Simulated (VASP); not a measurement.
## Run report: ZnO, workfunction calculation (part 1 of 2)

The run: workfunction calculation of ZnO (slab, 8 atoms in the cell). Method and program: Kohn-Sham DFT of a periodic cell, LDA, VASP PAW LDA potentials, recommended, no spin polarisation (VASP 6.6.1).

The structure derives from an entry of the Crystallography Open Database.

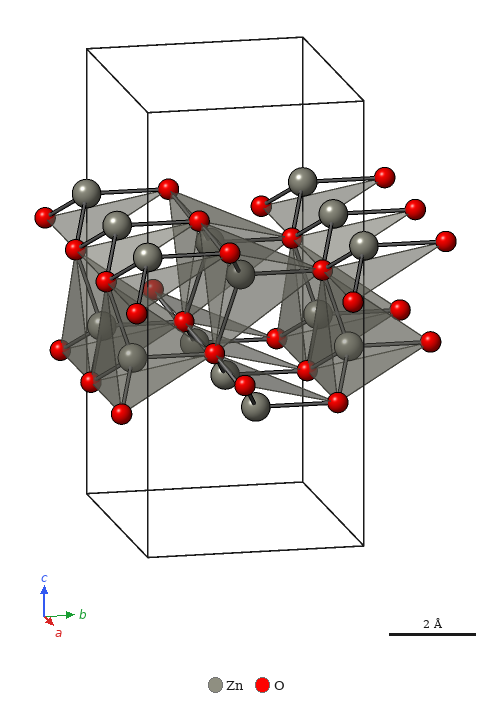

*The input geometry (polyhedral view of the 2 × 1 repeat of the cell, with the vacuum cut short, seen slightly off an axis; polyhedra are completed across the faces of the cell). An atom can appear more than once, as a periodic image.*

**INCAR**
```
SYSTEM = ZnO
PREC = Accurate
ENCUT = 300
EDIFF = 1E-6
ISMEAR = 0
SIGMA = 0.05
LREAL = .False.
LASPH = .True.
NELM = 60
ALGO = Fast
ISIF = 2
LWAVE = .False.
LCHARG = .True.
LDIPOL = .True.
IDIPOL = 3
DIPOL = 0.5 0.5 0.500
GGA = CA
LVHAR = .True.
LVACPOTAV = .True.
KPAR = 2
```

**KPOINTS**
```
Automatic mesh
0
Gamma
  4 4 1
  0 0 0
```

**POSCAR**
```
ZnO
1.0
    3.2493080000      0.0000000000      0.0000000000
    0.0000000000      5.2057090000      0.0000000000
    0.0000000000      0.0000000000     13.7519776953
Zn O
4 4
Direct
    0.0000000000      0.5000000000      0.3635840685
    0.4999999999      0.0000000000      0.4317920342
    0.5000000000      0.5000000000      0.5682079658
    0.9999999999      0.0000000000      0.6364159315
    0.4999999999      0.3790100000      0.4317920342
    0.0000000000      0.8790100000      0.3635840685
    0.9999999999      0.3790100000      0.6364159315
    0.5000000000      0.8790100000      0.5682079658
```

Run on 2 threads of Intel Xeon (Sapphire Rapids), 192 GiB of memory available, shared host.

Launch command:
```bash
cat potpaw_LDA.64/Zn/POTCAR potpaw_LDA.64/O/POTCAR > POTCAR
mpirun -np 2 vasp_std > vasp.out
```

**OSZICAR**
```
N       E                     dE             d eps       ncg     rms          rms(c)
DAV:   1     0.533310730138E+03    0.53331E+03   -0.26120E+04   790   0.124E+03
DAV:   2     0.436239718182E+02   -0.48969E+03   -0.47217E+03   872   0.345E+02
DAV:   3    -0.427410798344E+02   -0.86365E+02   -0.85574E+02   859   0.153E+02
DAV:   4    -0.461827183088E+02   -0.34416E+01   -0.34264E+01   907   0.324E+01
DAV:   5    -0.462328830099E+02   -0.50165E-01   -0.50136E-01   905   0.359E+00    0.194E+01
RMM:   6    -0.400454374677E+02    0.61874E+01   -0.21716E+01   865   0.189E+01    0.144E+01
RMM:   7    -0.398267728556E+02    0.21866E+00   -0.30638E+00   884   0.110E+01    0.579E+00
RMM:   8    -0.396518506439E+02    0.17492E+00   -0.75060E-01   886   0.485E+00    0.363E+00
RMM:   9    -0.396170880945E+02    0.34763E-01   -0.27796E-01   874   0.347E+00    0.461E-01
RMM:  10    -0.396161957536E+02    0.89234E-03   -0.69456E-02   922   0.107E+00    0.298E-01
RMM:  11    -0.396173410350E+02   -0.11453E-02   -0.13299E-02   923   0.583E-01    0.133E-01
RMM:  12    -0.396183529234E+02   -0.10119E-02   -0.26575E-03   874   0.266E-01    0.645E-02
RMM:  13    -0.396185982168E+02   -0.24529E-03   -0.20045E-03   893   0.198E-01    0.990E-02
RMM:  14    -0.396190861691E+02   -0.48795E-03   -0.72482E-04   899   0.110E-01    0.384E-02
RMM:  15    -0.396197414883E+02   -0.65532E-03   -0.61932E-04   908   0.119E-01    0.291E-02
RMM:  16    -0.396200786420E+02   -0.33715E-03   -0.12423E-04   900   0.557E-02    0.176E-02
RMM:  17    -0.396202437401E+02   -0.16510E-03   -0.44633E-05   900   0.336E-02    0.965E-03
RMM:  18    -0.396202822435E+02   -0.38503E-04   -0.16155E-05   816   0.191E-02    0.561E-03
RMM:  19    -0.396203166805E+02   -0.34437E-04   -0.85749E-06   703   0.116E-02    0.312E-03
RMM:  20    -0.396203184464E+02   -0.17659E-05   -0.14299E-06   601   0.750E-03    0.150E-03
RMM:  21    -0.396203197754E+02   -0.13290E-05   -0.83137E-07   558   0.364E-03    0.928E-04
RMM:  22    -0.396203199559E+02   -0.18051E-06   -0.20945E-07   496   0.230E-03
   1 F= -.39620320E+02 E0= -.39620320E+02  d E =-.252389E-16
```

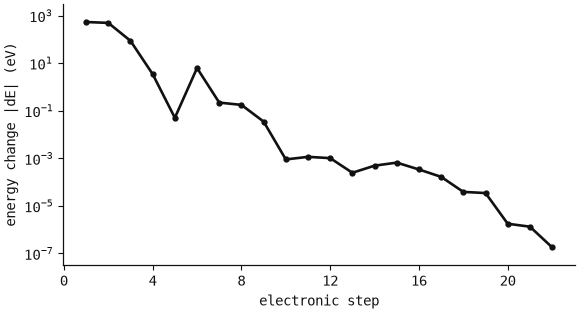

*Convergence of the self-consistent field: energy change |dE| against the electronic step.*

It takes 22 electronic steps. The density is held fixed in the first few steps, and dE rises again when its update begins.

**Parts of OUTCAR**
```
SYSTEM = ZnO
   PREC = Accurate
   ENCUT = 300
   EDIFF = 1E-6
   ISMEAR = 0
   LREAL = .False.
   LASPH = .True.
   NELM = 60
   ISIF = 2
   GGA = CA

 ion  position               nearest neighbor table
   1  0.000  0.500  0.364-   6 1.97   5 1.98   5 1.98
   2  0.500  0.000  0.432-   5 1.97   6 1.98   6 1.98   8 1.98
   3  0.500  0.500  0.568-   8 1.97   7 1.98   7 1.98   5 1.98
   4  1.000  0.000  0.636-   7 1.97   8 1.98   8 1.98
   5  0.500  0.379  0.432-   2 1.97   1 1.98   1 1.98   3 1.98
   6  0.000  0.879  0.364-   1 1.97   2 1.98   2 1.98
   7  1.000  0.379  0.636-   4 1.97   3 1.98   3 1.98
   8  0.500  0.879  0.568-   3 1.97   4 1.98   4 1.98   2 1.98

  LATTYP: Found a simple orthorhombic cell.
 ALAT       =     3.2493080000
 B/A-ratio  =     1.6020977390
 C/A-ratio  =     4.2322789022

  Lattice vectors:

 A1 = (   3.2493080000,   0.0000000000,   0.0000000000)
 A2 = (   0.0000000000,   5.2057090000,   0.0000000000)
 A3 = (   0.0000000000,   0.0000000000,  13.7519776953)

Analysis of symmetry for initial positions (statically):
=====================================================================
 Subroutine PRICEL returns:
 Original cell was already a primitive cell.

 Routine SETGRP: Setting up the symmetry group for a
 simple orthorhombic supercell.

 Subroutine GETGRP returns: Found  4 space group operations
 (whereof  2 operations were pure point group operations)
 out of a pool of  8 trial point group operations.

The static configuration has the point symmetry C_1h.
 The point group associated with its full space group is C_2v.

Analysis of symmetry for dynamics (positions and initial velocities):
=====================================================================
 Subroutine PRICEL returns:
 Original cell was already a primitive cell.

 Routine SETGRP: Setting up the symmetry group for a
 simple orthorhombic supercell.

 Subroutine GETGRP returns: Found  4 space group operations
 (whereof  2 operations were pure point group operations)
 out of a pool of  8 trial point group operations.

The dynamic configuration has the point symmetry C_1h.
 The point group associated with its full space group is C_2v.

 Subroutine INISYM returns: Found  4 space group operations
 (whereof  2 operations are pure point group operations),
 and found     1 'primitive' translations

----------------------------------------------------------------------------------------

                                     Primitive cell

  volume of cell :     232.6140

  direct lattice vectors                    reciprocal lattice vectors
     3.249308000  0.000000000  0.000000000     0.307757836  0.000000000  0.000000000
     0.000000000  5.205709000  0.000000000     0.000000000  0.192096792  0.000000000
     0.000000000  0.000000000 13.751977695     0.000000000  0.000000000  0.072716814

  length of vectors
     3.249308000  5.205709000 13.751977695     0.307757836  0.192096792  0.072716814

  position of ions in fractional coordinates (direct lattice)
     0.000000000  0.500000000  0.363584069
     0.500000000  0.000000000  0.431792034
     0.500000000  0.500000000  0.568207966
     1.000000000  0.000000000  0.636415931
     0.500000000  0.379010000  0.431792034
     0.000000000  0.879010000  0.363584069
     1.000000000  0.379010000  0.636415931
     0.500000000  0.879010000  0.568207966

  ion indices of the primitive-cell ions
   primitive index   ion index
                 1           1
                 2           2
                 3           3
                 4           4
                 5           5
                 6           6
                 7           7
                 8           8

----------------------------------------------------------------------------------------

 KPOINTS: Automatic mesh

Automatic generation of k-mesh.
 Grid dimensions read from file:
 generate k-points for:    4    4    1

 Generating k-lattice:

  Cartesian coordinates                     Fractional coordinates (reciprocal lattice)
     0.076939459  0.000000000  0.000000000     0.250000000  0.000000000  0.000000000
     0.000000000  0.048024198  0.000000000     0.000000000  0.250000000  0.000000000
     0.000000000  0.000000000  0.072716814     0.000000000  0.000000000  1.000000000

  Length of vectors
     0.076939459  0.048024198  0.072716814

  Shift w.r.t. Gamma in fractional coordinates (k-lattice)
     0.000000000  0.000000000  0.000000000

 Subroutine IBZKPT returns following result:
 ===========================================

 Found      9 irreducible k-points:

 Following reciprocal coordinates:
            Coordinates               Weight
  0.000000  0.000000  0.000000      1.000000
  0.250000  0.000000  0.000000      2.000000
  0.500000  0.000000  0.000000      1.000000
  0.000000  0.250000  0.000000      2.000000
  0.250000  0.250000  0.000000      4.000000
  0.500000  0.250000  0.000000      2.000000
  0.000000  0.500000  0.000000      1.000000
  0.250000  0.500000  0.000000      2.000000
  0.500000  0.500000  0.000000      1.000000
   k-points           NKPTS =      9   k-points in BZ     NKDIM =      9   number of bands    NBANDS=     43
   number of dos      NEDOS =    301   number of ions     NIONS =      8
   total plane-waves  NPLWV =  43200
   dimension x,y,z NGX =    18 NGY =   30 NGZ =   80
   dimension x,y,z NGXF=    36 NGYF=   60 NGZF=  160
   ions per type =               4   4
   NGX,Y,Z   is equivalent  to a cutoff of   9.21,  9.58,  9.67 a.u.
   NGXF,Y,Z  is equivalent  to a cutoff of  18.42, 19.16, 19.34 a.u.
 SYSTEM =  ZnO
   PREC   = accura    normal or accurate (medium, high low for compatibility)
   ISTART =      0    job   : 0-new  1-cont  2-samecut
   ICHARG =      2    charge: 1-file 2-atom 10-const
   ISPIN  =      1    spin polarized calculation?
   LNONCOLLINEAR =      F non collinear calculations
   LSORBIT =      F    spin-orbit coupling
   LASPH  =      T    aspherical Exc in radial PAW
   ENCUT  =  300.0 eV  22.05 Ry    4.70 a.u.   4.59  7.35 19.42*2*pi/ulx,y,z
   NELM   =     60;   NELMIN=  2; NELMDL= -5     # of ELM steps
   EDIFF  = 0.1E-05   stopping-criterion for ELM
   LREAL  =      F    real-space projection
   EDIFFG = 0.1E-04   stopping-criterion for IOM
   NSW    =      0    number of steps for IOM
   IBRION =     -1    ionic relax: 0-MD 1-quasi-New 2-CG
   NFREE  =      0    steps in history (QN), initial steepest desc. (CG)
   ISIF   =      2    stress and relaxation
   ISYM   =      2    0-nonsym 1-usesym 2-fastsym
   POTIM  = 0.5000    time-step for ionic-motion
   TEBEG  =    0.0;   TEEND  =   0.0 temperature during run
   PSTRESS=    0.0 pullay stress
   NELECT =      72.0000    total number of electrons
   NUPDOWN=      -1.0000    fix difference up-down
   EMIN   =  10.00;   EMAX   =-10.00  energy-range for DOS
   EFERMI =   0.00;   METHOD = LEGACY
   ISMEAR =     0;   SIGMA  =   0.05  broadening in eV -4-tet -1-fermi 0-gaus
   EFERMI_NEDOS =   21; number of points for ismear=-14 and -15
   IALGO  =     68    algorithm
   IMIX   =      4    mixing-type and parameters
     AMIX     =   0.40;   BMIX     =  1.00
     AMIX_MAG =   1.60;   BMIX_MAG =  1.00
  volume/ion in A,a.u.               =      29.08       196.22
  Fermi-wavevector in a.u.,A,eV,Ry     =   1.107406  2.092695 16.685490  1.226349
  Thomas-Fermi vector in A             =   2.243920
   LORBIT       =      0    0 simple, 1 ext, 2 COOP (PROOUT), +10 PAW based schemes
   GGA     = CA    functional components
   LHFCALC =     F    Hartree Fock is set to
   AEXX    =    0.0000 exact exchange contribution
   IVDW    =     0    specifies the selected vdW correction
   LEPSILON=     F    determine dielectric tensor
   LRPA    =     F    only Hartree local field effects (RPA)
 non-spin polarized calculation
 RMM-DIIS sequential band-by-band and
 Gauss-broadening in eV      SIGMA  =   0.05
  energy-cutoff  :      300.00
  volume of cell :      232.61
 maximum number of plane-waves:      2777
   NGX =  9   NGY = 15   NGZ = 39

 number of electron      72.0000025 magnetization

 dipolmoment           0.000000      0.000000     -0.000000 electrons x Angstroem

 Free energy of the ion-electron system (eV)
  ---------------------------------------------------
  ext. energy  EPLUGINS =         0.00000000
  ---------------------------------------------------
  free energy    TOTEN  =       -39.62031996 eV

  energy without entropy =      -39.62031996  energy(sigma->0) =      -39.62031996

 E-fermi :  -2.5528     XC(G=0):  -5.7276     alpha+bet : -3.2476

 val. band max:       -2.8354001754   @ k =   0.0000   0.0000   0.0000
 cond. band min:      -2.2583392582   @ k =   0.0000   0.0000   0.0000
 fundamental gap:      0.5770609172
 Fermi energy:        -2.5528251015
```

The VASP run behind this took 23 s of wall time on 2 MPI ranks of Intel Xeon Platinum 8488C (Sapphire Rapids). The machine was shared with other jobs, which can slow a run.
